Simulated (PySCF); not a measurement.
# CCSDT/STO-3G run of CH4O (methanol)

Aim: the vertical ionisation energy of CH4O (methanol) at CCSDT/STO-3G, from 2 runs. 

Program for the calculation: PySCF 2.14.0.

6 further runs of the same task are left out: 6 set aside as unsound or not needed.

**The experiment to reproduce.**

From NIST CCCBDB, for the gas: vertical ionisation energy 10.96 eV.

The runs below are set against these values where they give the same quantity.

## Step 1: The molecule

CH4O has 6 atoms, charge 0, and is taken as a singlet. SMILES: `CO`. Geometry: relaxed at PBE0-D4/def2-TZVP.

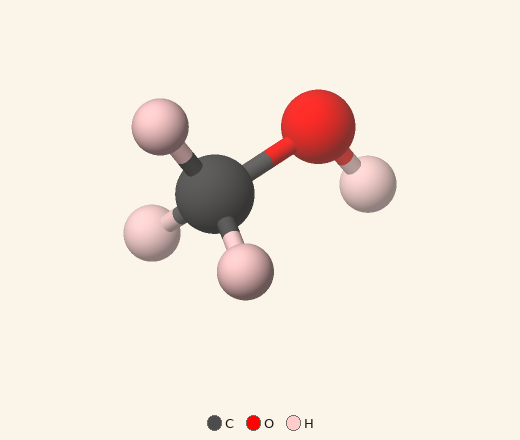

The structure, seen from a chosen angle (carbon dark grey, oxygen red, hydrogen pink).

## Step 2: The energy at CCSDT/STO-3G

Contents of input.py:

```python
from pyscf import gto, cc

mol = gto.Mole()
mol.atom = '''
C       -0.088400      -0.207400      -0.275700
O       -0.165000       0.316500       1.030100
H       -0.864700      -0.968400      -0.360900
H        0.878800      -0.683600      -0.479200
H       -0.272700       0.554400      -1.043400
H        0.512100       0.988500       1.129100
'''
mol.basis = 'sto-3g'
mol.verbose = 3
mol.max_memory = 1860
mol.build()

mf = mol.RHF()
mf.conv_tol = 1e-10
mf.kernel()
if not mf.converged:
    mf = mf.newton().run(mf.mo_coeff, mf.mo_occ)

mycc = cc.CCSDT(mf, frozen=2)
mycc.kernel()
e_tot = mycc.e_tot
print('E = %.10f Eh' % e_tot)
```

Command:

```
$ OMP_NUM_THREADS=1 python input.py
```

The program printed:

```text
converged SCF energy = -113.546797110374
_make_eris_incore_RCCSDT

WARN: A large `blksize` is being used, which may cause large memory consumption
      for storing contraction intermediates. If memory is sufficient, consider using
      `pyscf.cc.rccsdt_highm.RCCSDT` instead.

RCCSDT converged
E(RCCSDT) = -113.6649774286657   E_corr = -0.1181803182914824
E_corr(same-spin) = -0.00685906428601862
E_corr(oppo-spin) = -0.111321254005464
E = -113.6649774287 Eh
```

Run time: 1.1 s. Hardware: 1 thread of Arm Neoverse V1, shared host; peak memory 0.12 GiB.

## Step 3: The doublet cation at the same level

Contents of input.xyz:

```xyz
6

C     -0.088400    -0.207400    -0.275700
O     -0.165000     0.316500     1.030100
H     -0.864700    -0.968400    -0.360900
H      0.878800    -0.683600    -0.479200
H     -0.272700     0.554400    -1.043400
H      0.512100     0.988500     1.129100
```

Contents of run.py:

```python
from pyscf import gto, cc

mol = gto.M(
    atom='input.xyz',
    max_memory=1860,
    basis='sto-3g',
    verbose=3,
    spin=1,
    charge=1,
)

myscf = mol.UHF()
myscf.conv_tol = 1e-10
myscf.kernel()
if not myscf.converged:
    myscf = myscf.newton().run(myscf.mo_coeff, myscf.mo_occ)

mycc = cc.CCSDT(myscf, frozen=2)
mycc.kernel()
e_tot = mycc.e_tot
print('E(%s) = %.9f' % ('CCSDT', e_tot))
```

Command:

```
$ OMP_NUM_THREADS=1 python run.py
```

The program printed:

```text
converged SCF energy = -113.278508598212  <S^2> = 0.75729867  2S+1 = 2.0072854
_make_eris_incore_UCCSDT

WARN: A large `blksize_v_aaa` is being used, which may cause large memory consumption
      for storing contraction intermediates. If memory is sufficient, consider using
      `pyscf.cc.uccsdt_highm.UCCSDT` instead.

WARN: A large `blksize_v_aab` is being used, which may cause large memory consumption
      for storing contraction intermediates. If memory is sufficient, consider using
      `pyscf.cc.uccsdt_highm.UCCSDT` instead.

UCCSDT converged
E(UCCSDT) = -113.3894230905238   E_corr = -0.1109144923118606
E_corr(same-spin) = -0.0087171698832804
E_corr(oppo-spin) = -0.10219732242858
E(CCSDT) = -113.389423091
```

It took 1.8 s on 1 thread of Arm Neoverse V1, shared host; peak memory 0.12 GiB.

## Step 4: What came out

At CCSDT/STO-3G, 2 core orbitals frozen:

| quantity | value |
| --- | --- |
| singlet CH4O: total energy | -113.66498 Eh |
| singlet CH4O: dipole moment (Hartree–Fock density) | 1.48 D |
| singlet CH4O: HOMO energy (Hartree–Fock orbitals) | -9.68 eV |
| singlet CH4O: LUMO energy (Hartree–Fock orbitals) | 16.04 eV |
| singlet CH4O: HOMO–LUMO gap (Hartree–Fock orbitals) | 25.72 eV |
| singlet CH4O: correlation energy (2 core orbitals frozen) | -118.2 mEh |
| singlet CH4O: T1 diagnostic | 0.005 |
| doublet cation: total energy | -113.38942 Eh |
| doublet cation: HOMO energy (Hartree–Fock orbitals) (highest over α and β) | -21.82 eV |
| doublet cation: LUMO energy (Hartree–Fock orbitals) (lowest over α and β) | -4.78 eV |
| doublet cation: correlation energy (2 core orbitals frozen) | -110.9 mEh |
| doublet cation: ⟨S²⟩ of the reference determinant | 0.757 |
| doublet cation: T1 diagnostic | 0.017 |
| vertical ionisation energy (to the doublet cation) | 7.498 eV |

What this shows: The vertical ionisation energy comes to 7.50 eV (723 kJ/mol). The measured vertical value is 10.96 eV (NIST CCCBDB): this level is 3.46 eV (32 %) too low. In a minimal basis such a difference can be off by several eV, whatever the method. Mulliken charges (singlet CH4O) of the mean-field density run from -0.31 on O2 to +0.19 on H6. Mulliken charges (doublet cation) of the mean-field density run from -0.08 on C1 to +0.42 on H6; they depend strongly on the basis.
